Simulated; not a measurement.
**CH3ClSiTe: single points with varied inputs**

Aim: run CH3ClSiTe under a spread of inputs, and see what each costs and gives.

The runs use an electronic-structure code, Gaussian basis; the settings change from run to run.

### 1 The molecule

The geometry comes from an earlier relaxation with PBE0-D4 in a triple-zeta def2 set; it is a stationary point, not always the lowest conformer. Te takes a core potential in def2 sets; no spin-orbit term is included.

SMILES `Cl[SiH]1C[Te]1`, 7 atoms, charge 0, spin multiplicity 1.

Atoms are counted from 1 here; the program's logs count them from 0.

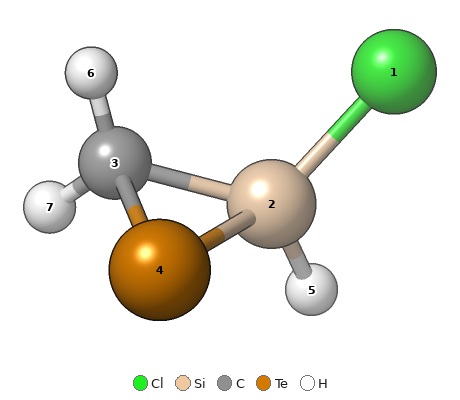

The geometry (chlorine green, silicon light orange, carbon grey, tellurium orange, hydrogen white); atoms are numbered from 1 in the order of the file.

### 2 r2SCANh/ANO-RCC-VTZP

Input file in.yaml:

```yaml
crystal:
  periodic: [false, false, false]
  atoms:
    - {symbol: Cl, position_ang: [0.614400, -1.842366, -1.646451]}
    - {symbol: Si, position_ang: [-0.134232, -0.863694, -0.019888]}
    - {symbol: C, position_ang: [-0.042993, 0.963826, -0.010000]}
    - {symbol: Te, position_ang: [1.323310, 0.191465, 1.590230]}
    - {symbol: H, position_ang: [-1.367047, -1.542533, 0.420144]}
    - {symbol: H, position_ang: [0.520154, 1.470968, -0.786344]}
    - {symbol: H, position_ang: [-0.852393, 1.554334, 0.406609]}
basis:
  gaussian: {orbitals: ANO-RCC-VTZP}
hamiltonian: {xc: {name: r2SCANh}}
output: {forces: true}
```

Run with:

```bash
$ dft run in.yaml --threads 2 --pin off --events-out ev --progress --plain --max-ram 4352MiB
```

Output:

```text
Functional definition: r2SCANh
  name "r2SCANh"
  cite "Bursch, Neugebauer, Ehlert & Grimme, J. Chem. Phys. 156, 134105 (2022) doi:10.1063/5.0086040"
  cite "Furness, Kaplan, Ning, Perdew & Sun, J. Phys. Chem. Lett. 11, 8208 (2020) doi:10.1021/acs.jpclett.0c02405"
  cite "Furness, Kaplan, Ning, Perdew & Sun, J. Phys. Chem. Lett. 11, 9248 (2020) doi:10.1021/acs.jpclett.0c03077"
  parent r2scan
  parameter a = 0.1
  parameter k0 = 0.174
  parameter k1 = 0.065
  parameter a1 = 4.9479
  exchange = (1 - a)*r2scan_x(k0 = k0, k1 = k1, a1 = a1) + a*exact_x
  correlation = r2scan_c
1739 factors; their error is unknown
mean field evaluation 1: about -206401.1717 eV, gradient 5.9e1 eV
mean field evaluation 2: about -206381.0325 eV, gradient 9.8e1 eV
mean field evaluation 4: about -206409.3861 eV, gradient 7.0e0 eV
mean field evaluation 8: about -206409.5543 eV, gradient 2.0e-1 eV
mean field evaluation 16: about -206409.5544 eV, gradient 2.9e-5 eV
mean field -206409.55437975 eV, -7585.4112140350 hartree, gradient 2.9e-5 eV, S^2 0.000000; 0 other end points of the search recorded, 0 dependent functions left out
the calculation of the forces begins
reference -206409.55439769 eV, -7585.4112146942 hartree; 46, 46 occupied and 162, 162 virtual orbitals, 1739 factors
Total energy: -206409.55439769 eV, -7585.4112146942 hartree
Relativity: scalar
Atom 0 at     0.614400    -1.842366    -1.646451 Å, force     0.026312    -0.034383    -0.068216 eV/Å
Atom 1 at    -0.134232    -0.863694    -0.019888 Å, force    -0.090464    -0.003019     0.063515 eV/Å
Atom 2 at    -0.042993     0.963826    -0.010000 Å, force    -0.109267     0.100865    -0.131272 eV/Å
Atom 3 at     1.323310     0.191465     1.590230 Å, force     0.093622    -0.009621     0.110707 eV/Å
Atom 4 at    -1.367047    -1.542533     0.420144 Å, force     0.041815     0.028321    -0.021455 eV/Å
Atom 5 at     0.520154     1.470968    -0.786344 Å, force    -0.048347    -0.038393     0.078634 eV/Å
Atom 6 at    -0.852393     1.554334     0.406609 Å, force     0.086329    -0.043770    -0.031913 eV/Å
Dipole moment:    -0.231638     0.146842    -0.028074 e Å
```

It took 28 s on 2 threads of Arm Neoverse V2, shared host; peak memory 0.94 GiB.

Largest force 0.198 eV/Å, dipole 1.32 D.

### 3 SVWN5/def2-mTZVPP

Options: atoms shaken by 0.03 Å, high accuracy.

Input file in.yaml:

```yaml
crystal:
  periodic: [false, false, false]
  atoms:
    - {symbol: Cl, position_ang: [0.609557, -1.846405, -1.620857]}
    - {symbol: Si, position_ang: [-0.111531, -0.822951, -0.020934]}
    - {symbol: C, position_ang: [-0.016180, 0.919910, -0.085482]}
    - {symbol: Te, position_ang: [1.285179, 0.180481, 1.582692]}
    - {symbol: H, position_ang: [-1.356761, -1.516531, 0.374306]}
    - {symbol: H, position_ang: [0.535077, 1.458868, -0.792053]}
    - {symbol: H, position_ang: [-0.865294, 1.554677, 0.353909]}
basis:
  gaussian: {orbitals: def2-mTZVPP}
hamiltonian: {xc: {name: SVWN5}}
accuracy: high
output: {forces: true}
```

Launched as before.

Output:

```text
Functional definition: SVWN5
  name "SVWN5"
  cite "Dirac, Proc. Camb. Phil. Soc. 26, 376 (1930) doi:10.1017/S0305004100016108"
  cite "Slater, Phys. Rev. 81, 385 (1951) doi:10.1103/PhysRev.81.385"
  cite "Vosko, Wilk & Nusair, Can. J. Phys. 58, 1200 (1980) doi:10.1139/p80-159"
  exchange = slater_x
  correlation = vwn5_c
2537 factors; integrals over basis functions are off by at most 5.4e-9 eV
mean field evaluation 1: about -28677.5823 eV, gradient 7.0e1 eV
mean field evaluation 2: about -28638.4006 eV, gradient 1.2e2 eV
mean field evaluation 4: about -28688.4783 eV, gradient 1.6e1 eV
mean field evaluation 8: about -28689.2708 eV, gradient 3.0e-1 eV
mean field evaluation 16: about -28689.2711 eV, gradient 2.7e-5 eV
mean field -28689.27111323 eV, -1054.3112671248 hartree, gradient 3.4e-8 eV, S^2 0.000000; 0 other end points of the search recorded, 0 dependent functions left out
the calculation of the forces begins
reference -28689.27111649 eV, -1054.3112672444 hartree; 32, 32 occupied and 92, 92 virtual orbitals, 2537 factors
Total energy: -28689.27111649 eV, -1054.3112672444 hartree
Atom 0 at     0.609557    -1.846405    -1.620857 Å, force     0.233967    -0.195104    -0.314123 eV/Å
Atom 1 at    -0.111531    -0.822951    -0.020934 Å, force    -0.754687    -2.095451    -0.470495 eV/Å
Atom 2 at    -0.016180     0.919910    -0.085482 Å, force    -2.081688     1.913106     1.933696 eV/Å
Atom 3 at     1.285179     0.180481     1.582692 Å, force     0.695995     0.337306     0.711001 eV/Å
Atom 4 at    -1.356761    -1.516531     0.374306 Å, force    -0.117498     0.032282     0.102668 eV/Å
Atom 5 at     0.535077     1.458868    -0.792053 Å, force     1.051081     0.826214    -1.370115 eV/Å
Atom 6 at    -0.865294     1.554677     0.353909 Å, force     0.972828    -0.818354    -0.592633 eV/Å
Dipole moment:    -0.198317     0.206951     0.032258 e Å
```

It took 6.5 s on 2 threads of Arm Neoverse V2, shared host; peak memory 0.37 GiB.

Largest force 3.425 eV/Å, dipole 1.39 D.

### 4 LC-wPBE/STO-3G

Options: the search for lower states set to light.

Input file in.yaml:

```yaml
crystal:
  periodic: [false, false, false]
  atoms:
    - {symbol: Cl, position_ang: [0.614400, -1.842366, -1.646451]}
    - {symbol: Si, position_ang: [-0.134232, -0.863694, -0.019888]}
    - {symbol: C, position_ang: [-0.042993, 0.963826, -0.010000]}
    - {symbol: Te, position_ang: [1.323310, 0.191465, 1.590230]}
    - {symbol: H, position_ang: [-1.367047, -1.542533, 0.420144]}
    - {symbol: H, position_ang: [0.520154, 1.470968, -0.786344]}
    - {symbol: H, position_ang: [-0.852393, 1.554334, 0.406609]}
basis:
  gaussian: {orbitals: STO-3G}
hamiltonian: {xc: {name: LC-wPBE}}
scf: {lower_state_search: light}
output: {forces: true}
```

Same command.

Output:

```text
Functional definition: LC-wPBE
  name "LC-wPBE"
  cite "Vydrov & Scuseria, J. Chem. Phys. 125, 234109 (2006) doi:10.1063/1.2409292"
  cite "Heyd & Scuseria, J. Chem. Phys. 120, 7274 (2004) doi:10.1063/1.1668634"
  cite "Ernzerhof & Perdew, J. Chem. Phys. 109, 3313 (1998) doi:10.1063/1.476928"
  cite "Perdew, Burke & Ernzerhof, Phys. Rev. Lett. 77, 3865 (1996) doi:10.1103/PhysRevLett.77.3865"
  parent pbe
  parameter omega = 0.4/bohr
  exchange = pbe_x_sr(omega) + exact_x_lr(omega)
  correlation = pbe_c
592 factors; integrals over basis functions are off by at most 2.8e-5 eV
210 factors; integrals over basis functions are off by at most 1.0e-6 eV
mean field evaluation 1: about -199432.7549 eV, gradient 2.7e1 eV
mean field evaluation 2: about -199435.3082 eV, gradient 1.7e1 eV
mean field evaluation 4: about -199436.3678 eV, gradient 7.8e-1 eV
mean field evaluation 8: about -199436.3294 eV, gradient 3.6e-3 eV
mean field -199436.32942306 eV, -7329.1499234981 hartree, gradient 5.6e-5 eV, S^2 0.000000; 0 other end points of the search recorded, 0 dependent functions left out
the calculation of the forces begins
reference -199436.32942306 eV, -7329.1499234982 hartree; 46, 46 occupied and 7, 7 virtual orbitals, 592 factors
Total energy: -199436.32942306 eV, -7329.1499234982 hartree
Atom 0 at     0.614400    -1.842366    -1.646451 Å, force     0.323374    -0.398329    -0.732875 eV/Å
Atom 1 at    -0.134232    -0.863694    -0.019888 Å, force    -0.893019    -0.135245     1.230218 eV/Å
Atom 2 at    -0.042993     0.963826    -0.010000 Å, force     1.068466    -0.283837     1.192393 eV/Å
Atom 3 at     1.323310     0.191465     1.590230 Å, force    -0.797004     0.149439    -0.959914 eV/Å
Atom 4 at    -1.367047    -1.542533     0.420144 Å, force     0.689651     0.426394    -0.279700 eV/Å
Atom 5 at     0.520154     1.470968    -0.786344 Å, force    -0.088919     0.140852    -0.280658 eV/Å
Atom 6 at    -0.852393     1.554334     0.406609 Å, force    -0.302548     0.100727    -0.169464 eV/Å
Dipole moment:    -0.519041     0.115815     0.038627 e Å
```

Wall time 1.4 s (2 threads of Arm Neoverse V2, shared host).

Largest force 1.626 eV/Å, dipole 2.56 D.

### 5 rPW86-PBE/def2-SVPD

Options: atoms shaken by 0.08 Å, density fitting with def2-universal-jkfit, D4 dispersion.

Input file in.yaml:

```yaml
crystal:
  periodic: [false, false, false]
  atoms:
    - {symbol: Cl, position_ang: [0.706352, -1.767250, -1.712104]}
    - {symbol: Si, position_ang: [-0.197257, -0.838619, -0.078019]}
    - {symbol: C, position_ang: [-0.085527, 0.915831, -0.020357]}
    - {symbol: Te, position_ang: [1.355736, 0.157660, 1.488299]}
    - {symbol: H, position_ang: [-1.252454, -1.507630, 0.460692]}
    - {symbol: H, position_ang: [0.672361, 1.386089, -0.872561]}
    - {symbol: H, position_ang: [-0.923437, 1.713719, 0.422515]}
basis:
  gaussian: {orbitals: def2-SVPD, fitting: {mean_field: def2-universal-jkfit}}
hamiltonian: {xc: {name: rPW86-PBE}, dispersion: d4}
output: {forces: true}
```

Same command.

Output:

```text
Functional definition: rPW86-PBE
  name "rPW86-PBE"
  cite "Murray, Lee & Langreth, J. Chem. Theory Comput. 5, 2754 (2009) doi:10.1021/ct900365q"
  cite "Perdew, Burke & Ernzerhof, Phys. Rev. Lett. 77, 3865 (1996) doi:10.1103/PhysRevLett.77.3865"
  parent pbe
  exchange = rpw86_x
  correlation = pbe_c
603 factors; integrals over basis functions are off by at most 3.0e-1 eV
mean field evaluation 1: about -28791.8400 eV, gradient 5.6e1 eV
mean field evaluation 2: about -28762.4031 eV, gradient 1.0e2 eV
mean field evaluation 4: about -28799.5469 eV, gradient 1.2e1 eV
mean field evaluation 8: about -28800.0313 eV, gradient 8.7e-2 eV
mean field evaluation 16: about -28800.0312 eV, gradient 7.7e-5 eV
mean field -28800.03120363 eV, -1058.3816253709 hartree, gradient 7.7e-5 eV, S^2 0.000000; 0 other end points of the search recorded, 0 dependent functions left out
the calculation of the forces begins
reference -28800.03134098 eV, -1058.3816304185 hartree; 32, 32 occupied and 98, 98 virtual orbitals, 603 factors
Total energy: -28800.30247496 eV, -1058.3915944086 hartree
Atom 0 at     0.706352    -1.767250    -1.712104 Å, force    -0.202999    -0.188879    -0.246348 eV/Å
Atom 1 at    -0.197257    -0.838619    -0.078019 Å, force     2.005766    -0.733670    -1.069322 eV/Å
Atom 2 at    -0.085527     0.915831    -0.020357 Å, force    -0.108010     5.392954    -1.494943 eV/Å
Atom 3 at     1.355736     0.157660     1.488299 Å, force     0.887020    -0.109257     1.338809 eV/Å
Atom 4 at    -1.252454    -1.507630     0.460692 Å, force    -2.365855    -1.575671     0.881781 eV/Å
Atom 5 at     0.672361     1.386089    -0.872561 Å, force    -2.269389    -0.808168     1.842763 eV/Å
Atom 6 at    -0.923437     1.713719     0.422515 Å, force     2.053468    -1.977308    -1.252741 eV/Å
Dipole moment:    -0.265930     0.157099     0.013580 e Å
```

Run time: 6 s. Hardware: 2 threads of Arm Neoverse V2, shared host.

Largest force 5.597 eV/Å, dipole 1.48 D.

[end of part 1 of 2]
